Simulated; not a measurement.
# C2H6AlF3O: single points with varied inputs, part 2 of 2

Gaussian basis; the settings change from run to run. The steps go on from the part before.

### Step 6. PBE/def2-SVPD

This run has multiplicity 3, D4 dispersion, the search for lower states set to full.

Input file in.yaml:

```yaml
crystal:
  periodic: [false, false, false]
  atoms:
    - {symbol: C, position_ang: [-0.214206, 0.254495, 1.432758]}
    - {symbol: O, position_ang: [0.252103, 0.166007, 0.082506]}
    - {symbol: C, position_ang: [1.114721, -0.949536, -0.162257]}
    - {symbol: Al, position_ang: [-0.889953, 0.757478, -1.315433]}
    - {symbol: F, position_ang: [0.179651, 0.770097, -2.576731]}
    - {symbol: F, position_ang: [-1.397107, 2.199356, -0.683884]}
    - {symbol: F, position_ang: [-2.023433, -0.448924, -1.348704]}
    - {symbol: H, position_ang: [-0.808582, -0.628322, 1.678484]}
    - {symbol: H, position_ang: [-0.822809, 1.153719, 1.497788]}
    - {symbol: H, position_ang: [0.647833, 0.332436, 2.097083]}
    - {symbol: H, position_ang: [1.426717, -0.884524, -1.202286]}
    - {symbol: H, position_ang: [0.575232, -1.882052, 0.017728]}
    - {symbol: H, position_ang: [1.980434, -0.874829, 0.497647]}
basis:
  gaussian: {orbitals: def2-SVPD}
magnetization: {spin_polarized: true, initial_magnetization: 2}
hamiltonian: {xc: {name: PBE}, dispersion: d4}
scf: {lower_state_search: full}
output: {forces: true}
```

On the command line:

```sh
$ dft run in.yaml --threads 4 --pin off --events-out ev --progress --plain --max-ram 11315MiB
```

Standard output (excerpt; [...] marks lines left out):

```text
Functional definition: PBE
  name "PBE"
  cite "Perdew, Burke & Ernzerhof, Phys. Rev. Lett. 77, 3865 (1996) doi:10.1103/PhysRevLett.77.3865"
  parent pbe
[...]
1691 factors; their error is unknown
[...]
mean field -18938.47143458 eV, -695.9759882636 hartree, gradient 3.0e-10 eV, S^2 2.001594; 14 other end points of the search recorded, 0 dependent functions left out
[...]
reference -18938.47151043 eV, -695.9759910511 hartree; 34, 32 occupied and 170, 172 virtual orbitals, 1691 factors
Total energy: -18938.73290612 eV, -695.9855971659 hartree
Atom 0 at    -0.214206     0.254495     1.432758 Å, force    -0.994139     1.810751     1.980906 eV/Å
Atom 1 at     0.252103     0.166007     0.082506 Å, force    -0.259778    -0.551225     0.198662 eV/Å
Atom 2 at     1.114721    -0.949536    -0.162257 Å, force     2.082712    -0.971207    -1.705357 eV/Å
Atom 3 at    -0.889953     0.757478    -1.315433 Å, force    -0.176505     0.879043    -0.803432 eV/Å
Atom 4 at     0.179651     0.770097    -2.576731 Å, force     0.950735     0.029718    -1.180314 eV/Å
Atom 5 at    -1.397107     2.199356    -0.683884 Å, force    -0.481868     1.327411     0.540153 eV/Å
Atom 6 at    -2.023433    -0.448924    -1.348704 Å, force    -1.090689    -1.303859     0.074933 eV/Å
Atom 7 at    -0.808582    -0.628322     1.678484 Å, force    -0.254423    -0.907377    -0.019994 eV/Å
Atom 8 at    -0.822809     1.153719     1.497788 Å, force    -0.356510     0.375118    -0.119249 eV/Å
Atom 9 at     0.647833     0.332436     2.097083 Å, force     0.808066    -0.267849     0.335055 eV/Å
Atom 10 at     1.426717    -0.884524    -1.202286 Å, force    -0.018542     0.066618    -0.527793 eV/Å
Atom 11 at     0.575232    -1.882052     0.017728 Å, force    -0.617992    -0.579537     0.413490 eV/Å
Atom 12 at     1.980434    -0.874829     0.497647 Å, force     0.408932     0.092396     0.812939 eV/Å
Dipole moment:     0.526986    -0.618839     0.905211 e Å
```

Run time: 74 s. Hardware: 4 threads of Intel Xeon Platinum 8375C at 2.90GHz, shared host; peak memory 0.83 GiB.

Largest force 2.862 eV/Å, dipole 5.84 D, ⟨S²⟩ 2.002.

### Step 7. B3LYP5/def2-SVP

Options: charge +1, multiplicity 2, finite nuclei.

Edit in.yaml of step 6 so:

```diff
@@ -17,6 +17,5 @@
 basis:
-  gaussian: {orbitals: def2-SVPD}
-magnetization: {spin_polarized: true, initial_magnetization: 2}
-hamiltonian: {xc: {name: PBE}, dispersion: d4}
-scf: {lower_state_search: full}
-output: {forces: true}
+  gaussian: {orbitals: def2-SVP, nuclear_model: gaussian}
+total_charge: 1
+magnetization: {spin_polarized: true, initial_magnetization: 1}
+hamiltonian: {xc: {name: B3LYP5}}
```

Same command.

Standard output (excerpt; [...] marks lines left out):

```text
Functional definition: B3LYP5
  name "B3LYP5"
  cite "Stephens, Devlin, Chabalowski & Frisch, J. Phys. Chem. 98, 11623 (1994) doi:10.1021/j100096a001"
  cite "Becke, Phys. Rev. A 38, 3098 (1988) doi:10.1103/PhysRevA.38.3098"
  cite "Lee, Yang & Parr, Phys. Rev. B 37, 785 (1988) doi:10.1103/PhysRevB.37.785"
  cite "Vosko, Wilk & Nusair, Can. J. Phys. 58, 1200 (1980) doi:10.1139/p80-159"
[...]
1268 factors; integrals over basis functions are off by at most 1.4e-3 eV
[...]
mean field -18943.64792782 eV, -696.1662208816 hartree, gradient 1.3e-5 eV, S^2 0.753666; 9 other end points of the search recorded, 0 dependent functions left out
reference -18943.64819613 eV, -696.1662307418 hartree; 33, 32 occupied and 99, 100 virtual orbitals, 1268 factors
Total energy: -18943.64819613 eV, -696.1662307418 hartree
```

Wall time 12 s (4 threads of Intel Xeon Platinum 8375C at 2.90GHz, shared host); peak memory 0.56 GiB.

⟨S²⟩ 0.754.

### Step 8. SVWN5/cc-pVTZ-DK

This run has a grid of angular degree 47.

Edit in.yaml of step 7 so:

```diff
@@ -17,5 +17,4 @@
 basis:
-  gaussian: {orbitals: def2-SVP, nuclear_model: gaussian}
-total_charge: 1
-magnetization: {spin_polarized: true, initial_magnetization: 1}
-hamiltonian: {xc: {name: B3LYP5}}
+  gaussian: {orbitals: cc-pVTZ-DK, final_grid: {core_spheres: 20, valence_spheres: 16, degree: 47}}
+hamiltonian: {xc: {name: SVWN5}}
+output: {forces: true}
```

Launched as before.

Standard output (excerpt; [...] marks lines left out):

```text
Functional definition: SVWN5
  name "SVWN5"
  cite "Dirac, Proc. Camb. Phil. Soc. 26, 376 (1930) doi:10.1017/S0305004100016108"
  cite "Slater, Phys. Rev. 81, 385 (1951) doi:10.1103/PhysRev.81.385"
  cite "Vosko, Wilk & Nusair, Can. J. Phys. 58, 1200 (1980) doi:10.1139/p80-159"
[...]
1565 factors; their error is unknown
[...]
mean field -18884.35788523 eV, -693.9873520047 hartree, gradient 5.1e-5 eV, S^2 0.000000; 0 other end points of the search recorded, 0 dependent functions left out
[...]
reference -18884.35793570 eV, -693.9873538593 hartree; 33, 33 occupied and 265, 265 virtual orbitals, 1565 factors
Total energy: -18884.35793570 eV, -693.9873538593 hartree
Relativity: scalar
Atom 0 at    -0.214206     0.254495     1.432758 Å, force     0.187390    -0.094444    -0.520653 eV/Å
Atom 1 at     0.252103     0.166007     0.082506 Å, force     0.005051    -0.036308     0.031628 eV/Å
[...]
Atom 3 at    -0.889953     0.757478    -1.315433 Å, force     0.102162    -0.080650     0.145837 eV/Å
Atom 4 at     0.179651     0.770097    -2.576731 Å, force     0.179144    -0.051065    -0.093697 eV/Å
Atom 5 at    -1.397107     2.199356    -0.683884 Å, force    -0.028057     0.136714     0.154978 eV/Å
Atom 6 at    -2.023433    -0.448924    -1.348704 Å, force    -0.099923    -0.151116     0.030916 eV/Å
Atom 7 at    -0.808582    -0.628322     1.678484 Å, force    -0.183206    -0.274375     0.063500 eV/Å
Atom 8 at    -0.822809     1.153719     1.497788 Å, force    -0.209616     0.313565    -0.038255 eV/Å
Atom 9 at     0.647833     0.332436     2.097083 Å, force     0.269093     0.017063     0.189141 eV/Å
Atom 10 at     1.426717    -0.884524    -1.202286 Å, force     0.064959     0.064751    -0.367865 eV/Å
Atom 11 at     0.575232    -1.882052     0.017728 Å, force    -0.176562    -0.280414     0.055553 eV/Å
Atom 12 at     1.980434    -0.874829     0.497647 Å, force     0.252792     0.031861     0.208712 eV/Å
Dipole moment:     0.663727    -0.520045     0.945530 e Å
```

Run time: 2.9 s. Hardware: 4 threads of Intel Xeon Platinum 8375C at 2.90GHz, shared host; peak memory 0.49 GiB.

Largest force 0.561 eV/Å, dipole 6.09 D.

### Step 9. PBEsol/pcseg-2

Set apart from the defaults: unrestricted orbitals, atoms shaken by 0.03 Å, finite nuclei, D3(BJ) with three-body dispersion, the search for lower states set to off.

Input file in.yaml:

```yaml
crystal:
  periodic: [false, false, false]
  atoms:
    - {symbol: C, position_ang: [-0.231002, 0.220018, 1.486325]}
    - {symbol: O, position_ang: [0.218236, 0.194230, 0.111758]}
    - {symbol: C, position_ang: [1.101061, -0.954490, -0.196874]}
    - {symbol: Al, position_ang: [-0.847842, 0.695542, -1.335295]}
    - {symbol: F, position_ang: [0.163709, 0.768270, -2.518389]}
    - {symbol: F, position_ang: [-1.346512, 2.227303, -0.715011]}
    - {symbol: F, position_ang: [-2.048556, -0.392610, -1.325784]}
    - {symbol: H, position_ang: [-0.805836, -0.691903, 1.693760]}
    - {symbol: H, position_ang: [-0.878960, 1.158489, 1.587285]}
    - {symbol: H, position_ang: [0.631645, 0.330918, 2.116587]}
    - {symbol: H, position_ang: [1.433882, -0.870407, -1.204282]}
    - {symbol: H, position_ang: [0.555531, -1.907743, 0.024061]}
    - {symbol: H, position_ang: [2.023374, -0.884663, 0.482770]}
basis:
  gaussian: {orbitals: pcseg-2, nuclear_model: gaussian}
magnetization: {spin_polarized: true, initial_magnetization: 0}
hamiltonian: {xc: {name: PBEsol}, dispersion: d3bjatm}
scf: {lower_state_search: off}
output: {forces: true}
```

The command is unchanged.

Standard output (excerpt; [...] marks lines left out):

```text
Functional definition: PBEsol
  name "PBEsol"
  cite "Perdew et al., Phys. Rev. Lett. 100, 136406 (2008) doi:10.1103/PhysRevLett.100.136406"
  cite "Perdew, Burke & Ernzerhof, Phys. Rev. Lett. 77, 3865 (1996) doi:10.1103/PhysRevLett.77.3865"
  parent pbesol
[...]
1511 factors; their error is unknown
[...]
mean field -18908.75381547 eV, -694.8838859049 hartree, gradient 1.6e-6 eV, S^2 0.000000; 0 other end points of the search recorded, 0 dependent functions left out
[...]
reference -18908.75388258 eV, -694.8838883710 hartree; 33, 33 occupied and 265, 265 virtual orbitals, 1511 factors
Total energy: -18908.85575134 eV, -694.8876319790 hartree
Atom 0 at    -0.231002     0.220018     1.486325 Å, force    -1.232429     1.218813    -0.841602 eV/Å
Atom 1 at     0.218236     0.194230     0.111758 Å, force     0.977096    -1.077177    -0.107642 eV/Å
[...]
Atom 5 at    -1.346512     2.227303    -0.715011 Å, force     0.318534    -1.074752    -0.380498 eV/Å
Atom 6 at    -2.048556    -0.392610    -1.325784 Å, force    -0.822323    -1.027538    -0.095598 eV/Å
Atom 7 at    -0.805836    -0.691903     1.693760 Å, force    -0.056977    -0.041228     0.145514 eV/Å
Atom 8 at    -0.878960     1.158489     1.587285 Å, force     0.622663    -1.125288    -0.206569 eV/Å
Atom 9 at     0.631645     0.330918     2.116587 Å, force     0.706866    -0.077461     0.565837 eV/Å
Atom 10 at     1.433882    -0.870407    -1.204282 Å, force     0.060520     0.153205    -1.192501 eV/Å
Atom 11 at     0.555531    -1.907743     0.024061 Å, force     0.244686     0.491121    -0.268110 eV/Å
Atom 12 at     2.023374    -0.884663     0.482770 Å, force    -1.069331    -0.039031    -0.651915 eV/Å
Dipole moment:     0.767567    -0.713713     0.895799 e Å
Checks for a lower state left out: stability, starts, cluster_reference, orbital_swaps, neighbouring_geometries, increment
```

Wall time 3.6 s (4 threads of Intel Xeon Platinum 8375C at 2.90GHz, shared host); peak memory 0.51 GiB.

Largest force 4.644 eV/Å, dipole 6.62 D, ⟨S²⟩ 0.000.

### Step 10. All runs side by side

```csv
level,charge,multiplicity,geometry,functions,energy (eV),time
B2GP-PLYP/def2-TZVPP,0,1,relaxed,312,-18965.687,19 s
r2SCAN0/def2-SVP,0,3,relaxed,132,-18945.041,71 s
CAM-B3LYP/aug-pcseg-2,-1,2,shaken,464,-18971.351,2.1 min
MP2/cc-pVTZ,0,3,"scaled, point charge",298,-18934.153,88 s
PBE/def2-SVPD,0,3,relaxed,204,-18938.733,74 s
B3LYP5/def2-SVP,1,2,relaxed,132,-18943.648,12 s
SVWN5/cc-pVTZ-DK,0,1,relaxed,298,-18884.358,2.9 s
PBEsol/pcseg-2,0,1,shaken,298,-18908.856,3.6 s
```

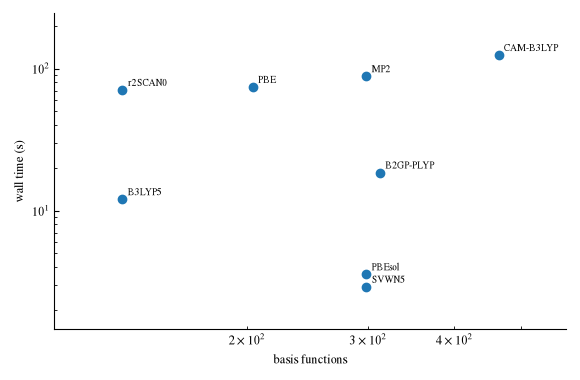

Wall time against the number of basis functions (shared host).

### Step 11. Results

This closing draws on all 2 parts.

```
                                         quantity                           value
                                             runs                               8
                                         quickest         SVWN5/cc-pVTZ-DK, 2.9 s
                                          slowest  CAM-B3LYP/aug-pcseg-2, 2.1 min
spread of total energies, same state and geometry                         81.3 eV
                  dipole, same state and geometry                  6.09 to 6.27 D
```

What this shows: Run time spans a factor of 43, from SVWN5/cc-pVTZ-DK to CAM-B3LYP/aug-pcseg-2. The jobs differ in tasks and options as well as level. Total energies at one charge and spin differ by 81 eV between levels, so only differences within one level mean anything. Some of these runs are scalar-relativistic and others not, which shifts the totals of all-electron atoms past neon by several eV an atom and more; core potentials, where a basis has them, take the core out of the total altogether. At the PBE0-D4/def2-TZVP geometry and in the same state, the sound runs without point charges leave forces up to 0.56 eV/Å (SVWN5/cc-pVTZ-DK), against 4.6 eV/Å where the atoms were moved.
